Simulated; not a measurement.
# The AlP/GaP superlattice along [001]: levels across the interface, part 2 of 2

Wanted: how the levels line up in the AlP/GaP superlattice along [001].

DFT, LDA, plane-wave PAW, default files, scalar-relativistic.

So far: Set-up; Bands by layer.

## (2) Bands by layer (continued)

The intensity has structure finer than the step of the table below, so its rows give means over 1 eV, whole bins alone (the curve runs from -16.4 to 1.47 eV). Peaks (eV: height): Al K-beta -9.9: 59.8, -2.2: 100.0; Al K-beta, E along x -9.9: 60.1, -2.2: 99.9; Al K-beta, E along y -9.9: 60.1, -2.2: 99.9; Al K-beta, E along z -9.9: 59.2, -2.2: 100; Al L2,3 -10.3: 29.6, -5.3: 99.9.

Shapes are the site's partial DOS without matrix elements, which overweights lines from ligand s bands. The intensity by emission energy less the core level's binding energy, zero at the valence-band maximum; means over each step; 7 of 15 lines; values in % of the unpolarised maximum:

| emission energy less the core level's binding energy (eV) | Al K-beta | Al K-beta, E along x | Al K-beta, E along y | Al K-beta, E along z | Al L2,3 | P K-beta | P K-beta, E along x |
| --- | --- | --- | --- | --- | --- | --- | --- |
| -15 | 1.41 | 1.42 | 1.42 | 1.40 | 0.489 | 1.20 | 1.21 |
| -14 | 2.12 | 2.12 | 2.12 | 2.12 | 0.795 | 1.29 | 1.30 |
| -13 | 3.94 | 3.89 | 3.89 | 4.04 | 1.95 | 0.990 | 0.996 |
| -12 | 11.5 | 11.4 | 11.4 | 11.7 | 10.1 | 1.57 | 1.58 |
| -11 | 33.6 | 33.9 | 33.9 | 33.0 | 24.6 | 2.81 | 2.82 |
| -10 | 55.6 | 56.0 | 56.0 | 55.0 | 24.6 | 3.30 | 3.31 |
| -9 | 25.3 | 25.4 | 25.4 | 25.2 | 5.65 | 2.69 | 2.70 |
| -8 | 7.47 | 7.54 | 7.54 | 7.33 | 2.00 | 4.00 | 4.06 |
| -7 | 7.24 | 7.70 | 7.70 | 6.32 | 4.02 | 12.9 | 13.2 |
| -6 | 17.8 | 18.2 | 18.2 | 16.8 | 37.7 | 32.7 | 32.6 |
| -5 | 26.3 | 25.4 | 25.4 | 28.0 | 70.8 | 37.9 | 38.3 |
| -4 | 42.9 | 43.0 | 43.0 | 42.7 | 22.3 | 45.4 | 45.5 |
| -3 | 80.9 | 81.2 | 81.2 | 80.3 | 19.4 | 76.0 | 76.4 |
| -2 | 94.8 | 94.9 | 94.9 | 94.6 | 13.0 | 98.0 | 98.1 |
| -1 | 53.6 | 53.8 | 53.8 | 53.2 | 4.48 | 76.5 | 75.6 |
| 0 | 11.8 | 12.0 | 12.0 | 11.6 | 0.745 | 24.1 | 23.4 |

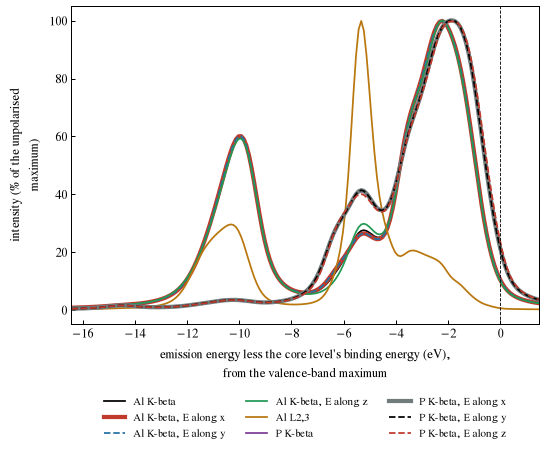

Intensity, plotted against emission energy less the core level's binding energy.

Sums over each group's atoms; left-over states aren't shared out by site. Site centres, by row:

| group | element | shell | occupied states | centre of occupied part (eV) | centre up to the window's top (eV) |
| --- | --- | --- | --- | --- | --- |
| AlP middle | P | 3s | 1.33 | -9.398 | -7.451 |
| AlP middle | P | 3p | 3.985 | -2.908 | -2.434 |
| AlP middle | Al | 3s | 0.8516 | -6.377 | -3.404 |
| AlP middle | Al | 3p | 1.774 | -4.993 | -2.598 |
| GaP middle | P | 3s | 1.315 | -9.448 | -7.269 |
| GaP middle | P | 3p | 3.635 | -3.177 | -2.408 |
| GaP middle | Ga | 4s | 1.092 | -7.106 | -4.191 |
| GaP middle | Ga | 4p | 1.924 | -4.829 | -2.961 |
| GaP middle | Ga | 3d | 9.983 | -14.42 | -14.41 |
| other atoms | Al | 3s | 2.56 | -6.353 | -3.463 |
| other atoms | Al | 3p | 5.323 | -4.979 | -2.608 |
| other atoms | P | 3s | 7.937 | -9.419 | -7.369 |
| other atoms | P | 3p | 22.86 | -3.031 | -2.418 |
| other atoms | Ga | 4s | 3.272 | -7.117 | -4.176 |
| other atoms | Ga | 4p | 5.769 | -4.837 | -2.962 |
| other atoms | Ga | 3d | 29.95 | -14.44 | -14.43 |

The spectra weight each projected shell by its atomic cross section (Dirac–Hartree–Slater) and angular factor, for linear light with the analyser at 0° from the polarisation. Broadening, on top of any smearing of the DOS itself: a Gaussian of 0.35 eV and a Lorentzian of 0.2 eV plus 0.05 times the binding energy (full widths), Fermi edge at 300 K. Curves are cut 10 eV under the photon energy, above any shell that the free atom's threshold puts out of reach, or at the lower edge of the window: 11.2 eV at 21.2 eV, 16.5 eV at 150 eV, 16.5 eV at 1253.6 eV, 16.5 eV at 1486.7 eV and 16.5 eV at 5414.7 eV. Dipole terms alone, which is rough above 3 keV; no background, satellites or final-state effects.

How the area divides among the shells (%):

| shell | 21.2 eV | 150 eV | 1253.6 eV | 1486.7 eV | 5414.7 eV |
| --- | --- | --- | --- | --- | --- |
| Al 3s | 3.4 | 0.6 | 1.8 | 2.1 | 5.2 |
| P 3s | 4.8 | 3.6 | 11.7 | 14.1 | 38.7 |
| P 3p | 73.3 | 8.8 | 6.0 | 5.9 | 3.7 |
| Ga 4s | 0.2 | 0.6 | 3.5 | 4.5 | 20.9 |
| Ga 4p | 17.4 | 0.3 | 2.1 | 2.5 | 4.3 |
| Ga 3d | 0.0 | 85.3 | 74.5 | 70.6 | 27.2 |

Regions along c: AlP middle from 2.7 to 6.7 Å, GaP middle from 13.5 to 17.4 Å.

States with weight above 0.08 nearest the zero at M of the zone, within the window kept, -6.8 to 3.9 eV (levels that the program groups as degenerate share a row):

| E (eV) | weight, total | weight, AlP middle | weight, GaP middle |
| --- | --- | --- | --- |
| -2.50 | 1.00 | 0.26 | 0.18 |
| -2.50 | 1.00 | 0.19 | 0.11 |
| -2.49 | 2.00 | 0.41 | 0.31 |
| 1.31 | 1.00 | 0.21 | 0.07 |
| 1.35 | 1.00 | 0.34 | 0.13 |
| 1.94 | 2.00 | 0.32 | 0.39 |
| 2.47 | 1.00 | 0.16 | 0.06 |
| 2.55 | 1.00 | 0.07 | 0.07 |
| 2.57 | 1.00 | 0.31 | 0.37 |
| 2.64 | 1.00 | 0.12 | 0.28 |

States with weight above 0.08 nearest the zero at Γ of the zone, within the window kept, -6.8 to 3.9 eV (levels that the program groups as degenerate share a row):

| E (eV) | weight, total | weight, AlP middle | weight, GaP middle |
| --- | --- | --- | --- |
| -1.65 | 2.00 | 0.47 | 0.47 |
| -1.41 | 1.00 | 0.35 | 0.17 |
| -1.39 | 1.00 | 0.08 | 0.14 |
| -0.74 | 2.00 | 0.76 | 0.30 |
| -0.68 | 2.00 | 0.13 | 0.24 |
| -0.04 | 2.00 | 0.15 | 0.60 |
| 0.00 | 1.00 | 0.12 | 0.24 |
| 1.21 | 1.00 | 0.37 | 0.02 |
| 1.48 | 1.00 | 0.06 | 0.23 |
| 1.58 | 1.00 | 0.02 | 0.40 |

The largest force component on a free atom is 0.001 eV/Å, so the atoms are at rest for these settings too.

## (3) An end member: AlP

System of this step: AlP. It takes space group F-43m (No. 216, cubic). The conventional cell has a = 5.451 Å, b = 5.451 Å, c = 5.451 Å, α = 90.00°, β = 90.00°, γ = 90.00°. Al has 4 P at 2.36 Å nearest. Nearest to P lie 4 Al at 2.36 Å. Farther neighbours are not listed.

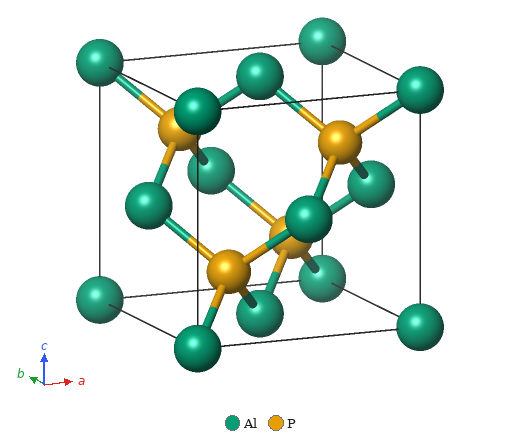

The cell of this step (aluminium teal, phosphorus orange). Bonds to atoms that aren't drawn are left out. Some periodic images of atoms are drawn too.

The pure end member fixes one end of the scale.

File input.yaml:

```yaml
crystal:
  lattice:
    - [3.8540855109, 0.0, 0.0]
    - [0.0, 3.8540855109, 0.0]
    - [0.0, 0.0, 5.45155]
  atoms:
    - { symbol: Al, position: [0.0, 0.0, 0.0] }
    - { symbol: P, position: [0.5, 0.0, 0.25] }
    - { symbol: Al, position: [0.5, 0.5, 0.5] }
    - { symbol: P, position: [0.0, 0.5, 0.75] }
kpoints:
  mp_grid: { grid: [8, 8, 6] }
scf:
  occupations: { method: fermi_dirac, width: 0.02 }
  n_extra_bands: 8
hamiltonian:
  xc: lda
  pseudopotentials: { kind: paw }
output:
  forces: true
  stress: true
  write_potential: true
  volumetric_format: []
  dos:
    projected: true
    de: 0.05
    e_range: [-30, 12]
    nscf_kmesh: { grid: [12, 12, 8] }
```

Command:

```sh
$ dft run input.yaml --threads 4 --pin off --max-ram 10240MiB --backend cpu --events-out ev --progress --plain --runs-dir out
```

Numbers of over 12 decimals in the logs are rounded to 6 here.

Output:

```text
[...]
Crystal: 4 atoms, lattice volume = 80.977 Å³
Basis set: ecut = 420 eV, 1539 PW (Γ)
Bands: 16, of which v1, the nominal top of the filled ones, is band 8 counted from 1 (7 counted from 0)
Symmetry: 16 space group operations
[...]
k-points: 60 of 384 (time reversal used)
[...]
SCF iter   1: F=—  HF=-2480.087417 eV  |F-HF|=—  |Δ(HF+E_count)|=         —  Δρ=4.35e-3  dr2=1.58e-2  ethr=1.77e-3  ⟨swp⟩=7.7  Hψ=7261  notcnv=0  defer=2
[...]
SCF iter   6: F=-2480.082279 eV  HF=-2480.082279 eV  |F-HF|=5.68e-11  |Δ(HF+E_count)|=  4.80e-10  Δρ=3.03e-7  dr2=8.77e-11  ethr=1.16e-11  ⟨swp⟩=10.9  Hψ=6934  notcnv=0
SCF 1 converged in 6 iterations: F = -2480.082279 eV  dr2 = 8.77e-11
[...]
NSCF: frozen V_eff on 140 k-points
SCF converged after 6 iterations
Free energy (F): -2480.082279 eV
[...]
Internal energy: -2480.082279 eV  (E = F + TS)
E sigma→0 (E₀):  -2480.082279 eV
Fermi energy:    5.635587 eV
[...]
--- Stress (GPa, compression-positive) ---
       -0.817132       0.000000      -0.000000
        0.000000      -0.817132      -0.000000
       -0.000000       0.000000      -0.846027
  P = ⅓ Tr σ = -0.8268 GPa (-8.268 kbar)
--- Band table (eV; the first three rows and the last of 60) ---
  k-point 0: bands = [... 4 lower, 2.7898, 4.9130, 4.9140, 4.9140, 6.3521, 7.2461, 8.0627, 9.3963, ... 4 higher]
  k-point 1: bands = [... 4 lower, 2.8857, 4.3198, 4.6781, 4.6781, 6.5278, 7.4208, 8.6829, 9.0843, ... 4 higher]
  k-point 2: bands = [... 4 lower, 3.1670, 3.1868, 4.1576, 4.1576, 7.0019, 7.9722, 8.3983, 9.4820, ... 4 higher]
  k-point 59: bands = [... 4 lower, 1.6865, 1.6865, 2.0494, 2.0494, 9.1305, 9.1305, 10.7757, 10.7757, ... 4 higher]
```

Elapsed: 5.6 s, on 4 threads of Arm Neoverse V1, shared host; peak memory 0.41 GiB.

This step gave:

| Item | Value |
| --- | --- |
| free energy | -2480.0823 eV |
| Fermi energy | 5.636 eV |
| symmetry operations | 16 |
| pressure | -0.8268 GPa |
| gap on the k-mesh | 1.437 eV |
| share of occupied states in no projected shell | 0.0073 of the occupied states in the window |

This run's widths, added to any smearing of the DOS itself: Gaussian 0.3 eV, Lorentzian 0.2 eV plus 0.05 an eV of depth. Table of intensity by binding energy, zero at the valence-band maximum; values in % of the maximum within 13 eV:

| binding energy (eV) | 21.2 eV | 100 eV | 600 eV | 1486.7 eV | 5950 eV |
| --- | --- | --- | --- | --- | --- |
| -1 | 2.38 | 2.44 | 1.91 | 1.03 | 0.527 |
| 0 | 16.8 | 15.9 | 11.5 | 5.22 | 1.65 |
| 1 | 98.3 | 95.3 | 67.9 | 30.2 | 8.99 |
| 2 | 92.9 | 94.7 | 69.2 | 33.2 | 12.9 |
| 3 | 61.0 | 64.3 | 50.1 | 26.9 | 13.8 |
| 4 | 31.8 | 34.6 | 32.3 | 21.9 | 15.5 |
| 5 | 76.9 | 79.3 | 75.3 | 51.1 | 35.7 |
| 6 | 8.11 | 9.10 | 8.95 | 6.40 | 4.80 |
| 7 | 2.73 | 4.25 | 5.03 | 4.30 | 3.85 |
| 8 | 2.44 | 6.32 | 8.86 | 8.50 | 8.29 |
| 9 | 9.18 | 35.6 | 53.6 | 53.6 | 53.7 |
| 10 | 16.0 | 55.2 | 83.1 | 82.8 | 82.4 |
| 11 | 6.90 | 22.3 | 33.6 | 33.3 | 32.9 |
| 12 | - | 5.11 | 7.61 | 7.50 | 7.39 |
| 13 | - | - | - | - | - |

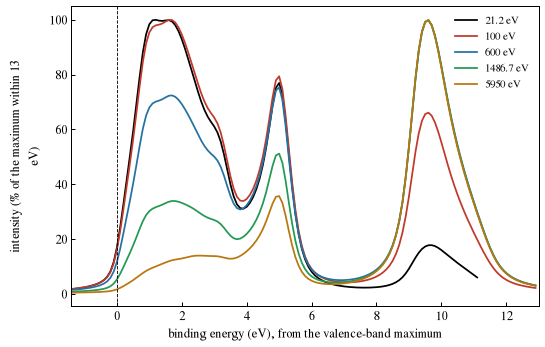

Intensity, plotted against binding energy.

From the valence-band maximum. The planar mean, electrostatic potential by z:

| z (Å) | planar mean, electrostatic potential (eV) |
| --- | --- |
| 0.00 | -1.10 |
| 0.41 | -1.50 |
| 0.82 | -2.91 |
| 1.23 | -5.39 |
| 1.64 | -4.77 |
| 2.04 | -2.18 |
| 2.45 | -1.30 |
| 2.86 | -1.15 |
| 3.27 | -1.74 |
| 3.68 | -3.86 |
| 4.09 | -5.60 |
| 4.50 | -3.86 |
| 4.91 | -1.74 |
| 5.32 | -1.15 |

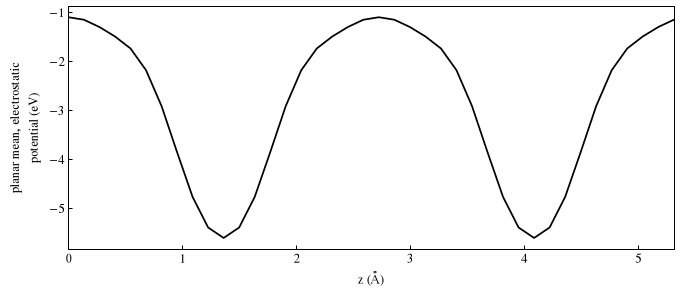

Planar mean, electrostatic potential against z.

The spectra weight each projected shell by its atomic cross section (Dirac–Hartree–Slater) and angular factor, for linear light with the analyser at 0° from the polarisation. Broadening, on top of any smearing of the DOS itself: a Gaussian of 0.3 eV and a Lorentzian of 0.2 eV plus 0.05 times the binding energy (full widths), Fermi edge at 77 K. Curves are cut 10 eV under the photon energy, above any shell that the free atom's threshold puts out of reach, or at the lower edge of the window: 11.2 eV at 21.2 eV, 13 eV at 100 eV, 13 eV at 600 eV, 13 eV at 1486.7 eV and 13 eV at 5950 eV. Dipole terms alone, which is rough above 3 keV; no background, satellites or final-state effects.

How the area divides among the shells (%):

| shell | 21.2 eV | 100 eV | 600 eV | 1486.7 eV | 5950 eV |
| --- | --- | --- | --- | --- | --- |
| Al 3s | 7.8 | 7.9 | 12.7 | 16.8 | 19.4 |
| Al 3p | 1.9 | 10.5 | 5.2 | 2.6 | 0.6 |
| P 3s | 5.9 | 22.6 | 39.2 | 56.1 | 73.6 |
| P 3p | 84.4 | 59.0 | 43.0 | 24.6 | 6.4 |

## (4) An end member: GaP

System of this step: GaP. The structure is cubic, space group F-43m (No. 216). The conventional cell has a = 5.451 Å, b = 5.451 Å, c = 5.451 Å, α = 90.00°, β = 90.00°, γ = 90.00°. Nearest to Ga lie 4 P at 2.36 Å. Nearest to P lie 4 Ga at 2.36 Å. Farther neighbours are not listed.

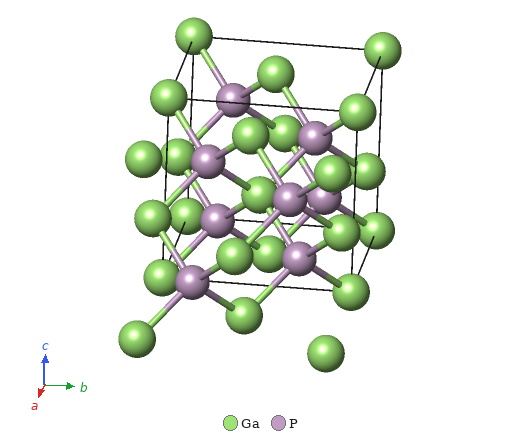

The cell of this step (gallium green, phosphorus pink). Bonds to atoms that aren't drawn are left out. 2×1×1 conventional cells are drawn. Some periodic images of atoms are drawn too.

The pure end member fixes one end of the scale.

input.yaml, the sections that differ from step 3:

```yaml
crystal:
  lattice:
    - [3.8540855109, 0.0, 0.0]
    - [0.0, 3.8540855109, 0.0]
    - [0.0, 0.0, 5.4505]
  atoms:
    - { symbol: Ga, position: [0.0, 0.0, 0.0] }
    - { symbol: P, position: [0.5, 0.0, 0.25] }
    - { symbol: Ga, position: [0.5, 0.5, 0.5] }
    - { symbol: P, position: [0.0, 0.5, 0.75] }
# kpoints, scf, hamiltonian, output: as in step 3
```

Output:

```text
[...]
Crystal: 4 atoms, lattice volume = 80.962 Å³
Basis set: ecut = 420 eV, 1539 PW (Γ)
Bands: 26, of which v1, the nominal top of the filled ones, is band 18 counted from 1 (17 counted from 0)
Symmetry: 16 space group operations
[...]
k-points: 60 of 384 (time reversal used)
[...]
SCF iter   1: F=—  HF=-8867.525470 eV  |F-HF|=—  |Δ(HF+E_count)|=         —  Δρ=6.44e-3  dr2=3.49e-2  ethr=1.77e-3  ⟨swp⟩=7.2  Hψ=8165  notcnv=0  defer=2
[...]
SCF iter   7: F=-8867.511865 eV  HF=-8867.511865 eV  |F-HF|=6.75e-9  |Δ(HF+E_count)|=   1.08e-7  Δρ=3.55e-6  dr2=6.73e-9  ethr=2.78e-10  ⟨swp⟩=14.5  Hψ=11338  notcnv=0
SCF 1 converged in 7 iterations: F = -8867.511865 eV  dr2 = 6.73e-9
[...]
SCF converged after 7 iterations
Free energy (F): -8867.511865 eV
[...]
Internal energy: -8867.511865 eV  (E = F + TS)
E sigma→0 (E₀):  -8867.511865 eV
Fermi energy:    7.562043 eV
[...]
--- Stress (GPa, compression-positive) ---
       -2.733124       0.000000       0.000000
        0.000000      -2.733124      -0.000000
        0.000000      -0.000000      -2.766727
  P = ⅓ Tr σ = -2.7443 GPa (-27.443 kbar)
--- Band table (eV; the first three rows and the last of 60) ---
  k-point 0: bands = [... 14 lower, 4.1315, 6.8397, 6.8400, 6.8400, 8.3379, 8.4491, 8.5186, 10.6270, ... 4 higher]
  k-point 1: bands = [... 14 lower, 4.2487, 5.9247, 6.5073, 6.5073, 8.2808, 8.8869, 9.2965, 10.3086, ... 4 higher]
  k-point 2: bands = [... 14 lower, 4.5926, 4.5926, 5.8231, 5.8231, 8.4509, 9.4918, 9.6101, 10.4715, ... 4 higher]
  k-point 59: bands = [... 14 lower, 3.2193, 3.2193, 3.3665, 3.3665, 11.4291, 11.4291, 11.6020, 11.6020, ... 4 higher]
```

It took 9.1 s on 4 threads; peak memory 0.43 GiB; 35 s of CPU time.

Numbers from this step:

```yaml
free_energy: -8867.5119 eV
fermi_energy: 7.562 eV
pressure: -2.744 GPa
gap_on_the_k_mesh: 1.441 eV
share_of_occupied_states_in_no_projected_shell: 0.0026 of the occupied states in the window
```

The DOS has structure finer than the step of the table below, so its rows give means over 2 eV, whole bins alone (the curve runs from -16.3 to 5.64 eV). Peaks (eV: height): total -14.7: 84.0; P 3p -6.5: 2.23, -2.3: 2.01, 2.6: 1.03, 4.4: 1.01; Ga 4p -2.3: 0.921, 2.6: 1.14, 4.4: 2.36, 5.5: 1.54; P 3s -14.8: 1.08, -9.6: 1.60, -6.5: 0.241, 2.6: 0.530; Ga 4s -10.5: 0.387, -6.5: 2.11, 2.6: 0.917.

DOS against E, zero at the valence-band maximum; means over each step; values in states/eV/cell:

| E (eV) | total | P 3p | Ga 4p | P 3s | Ga 4s | Ga 3d |
| --- | --- | --- | --- | --- | --- | --- |
| -14 | 10.0 | 0.0400 | 0.0135 | 0.0548 | 0.00324 | 9.89 |
| -12 | 0.493 | 0.0206 | 0.101 | 0.219 | 0.140 | 0.00923 |
| -10 | 1.51 | 0.0472 | 0.396 | 0.815 | 0.192 | 0.0506 |
| -8 | 0 | 0 | 0 | 0 | 0 | 0 |
| -6 | 1.53 | 0.659 | 0.155 | 0.117 | 0.577 | 0.00732 |
| -4 | 1.34 | 0.746 | 0.386 | 0.0758 | 0.118 | 0.00857 |
| -2 | 2.74 | 1.81 | 0.781 | 0.0436 | 0.0686 | 0.0185 |
| 0 | 0.390 | 0.300 | 0.0764 | 0.00255 | 0.00374 | 0.00410 |
| 2 | 1.57 | 0.377 | 0.453 | 0.219 | 0.347 | 0.00408 |
| 4 | 2.53 | 0.618 | 1.03 | 0.183 | 0.264 | 0.00429 |

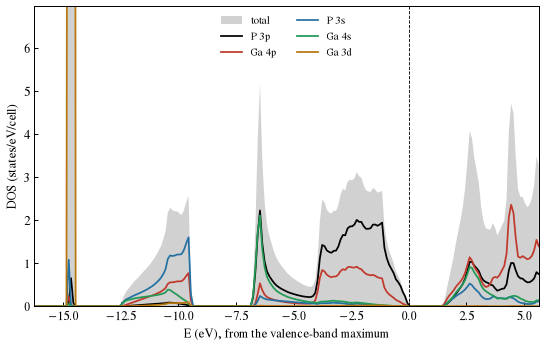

DOS against E. The peaks of deep states run off the scale.

From the valence-band maximum. Planar mean, electrostatic potential against z:

| z (Å) | planar mean, electrostatic potential (eV) |
| --- | --- |
| 0.0 | -2.52 |
| 0.5 | -2.40 |
| 1.0 | -4.51 |
| 1.5 | -5.75 |
| 2.0 | -2.89 |
| 2.5 | -2.47 |
| 3.0 | -2.45 |
| 3.5 | -3.12 |
| 4.0 | -5.84 |
| 4.5 | -4.17 |
| 5.0 | -2.39 |

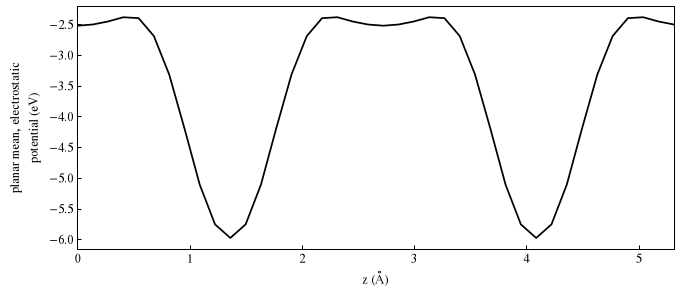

Planar mean, electrostatic potential against z.

The spectra weight each projected shell by its atomic cross section (Dirac–Hartree–Slater) and angular factor, for unpolarised light with the analyser at 90° from the beam. Broadening, on top of any smearing of the DOS itself: a Gaussian of 0.3 eV and a Lorentzian of 0.1 eV plus 0.05 times the binding energy (full widths), Fermi edge at 300 K. Curves are cut 10 eV under the photon energy, above any shell that the free atom's threshold puts out of reach, or at the lower edge of the window: 11.2 eV at 21.2 eV, 16.3 eV at 100 eV, 16.3 eV at 150 eV, 16.3 eV at 1486.7 eV and 16.3 eV at 8047.8 eV. Dipole terms alone, which is rough above 3 keV; no background, satellites or final-state effects.

Share of each shell in the spectrum's area (%), by photon energy:

| shell | 21.2 eV | 100 eV | 150 eV | 1486.7 eV | 8047.8 eV |
| --- | --- | --- | --- | --- | --- |
| Ga 4s | 0.4 | 0.6 | 0.5 | 4.3 | 34.5 |
| Ga 4p | 30.7 | 0.2 | 0.3 | 2.6 | 5.9 |
| Ga 3d | 0.0 | 91.9 | 94.1 | 83.1 | 30.3 |
| P 3s | 4.0 | 2.0 | 1.5 | 6.7 | 26.8 |
| P 3p | 64.9 | 5.2 | 3.7 | 3.3 | 2.4 |

Cross sections used, in Mb an electron:

| shell | 21.2 eV | 100 eV | 150 eV | 1486.7 eV | 8047.8 eV |
| --- | --- | --- | --- | --- | --- |
| Ga 4s | 0.0091 | 0.038 | 0.022 | 5.8e-4 | 1.6e-5 |
| Ga 4p | 0.35 | 0.0097 | 0.0076 | 2.1e-4 | 1.9e-6 |
| Ga 3d | - | 0.81 | 0.57 | 0.0015 | 2.2e-6 |
| P 3s | 0.075 | 0.097 | 0.054 | 7.5e-4 | 1.1e-5 |
| P 3p | 0.40 | 0.10 | 0.052 | 1.6e-4 | 4.8e-7 |

## (5) Results

In words: No offset is given: the bulk runs kept a spacing along [001] that differs by 2.2 % from that of the relaxed layers, so they aren't the layers' strain state. A full set of core levels wasn't obtained in this session. At 21.2 eV the valence spectrum has its highest listed peaks within 10.8 eV at 1.7 eV (P 3p), 2.2 eV (P 3p) and 5.4 eV (P 3p). At 1486.7 eV the valence spectrum has its highest listed peaks within 13 eV at 2.3 eV (P 3p), 5.4 eV (mixed, Al 3s leading), 6.2 eV (Ga 4s) and 10.0 eV (P 3s), and the deeper Ga 3d line at 14.5 eV is higher still (without the spin–orbit splitting that a measurement shows). The shell named is the one with most of the intensity, cross sections included, not always the one with most states there. In the main run, from 1486.7 eV towards hard X-rays the P 3s share grows by 25 points, as its cross section falls more slowly with photon energy than those of the shells it gains on. Semilocal functionals put filled localised shells such as Ga 3d too near the top of the filled states.

[Logs are printed without paths, hosts, clocks, repeated set-up lines and the standing remarks that a program may print on its own settings, such as how far it seeks lower states.]

[Hosts, paths, dates, database ids (printed as entryN), source tags and the programs' standing remarks are cut or masked in the printed files.]

[Maps of the electrostatic potential energy from the program leave out the sawtooth potential of an applied field or a dipole correction, so their vacuum need not be flat; work functions include it.]
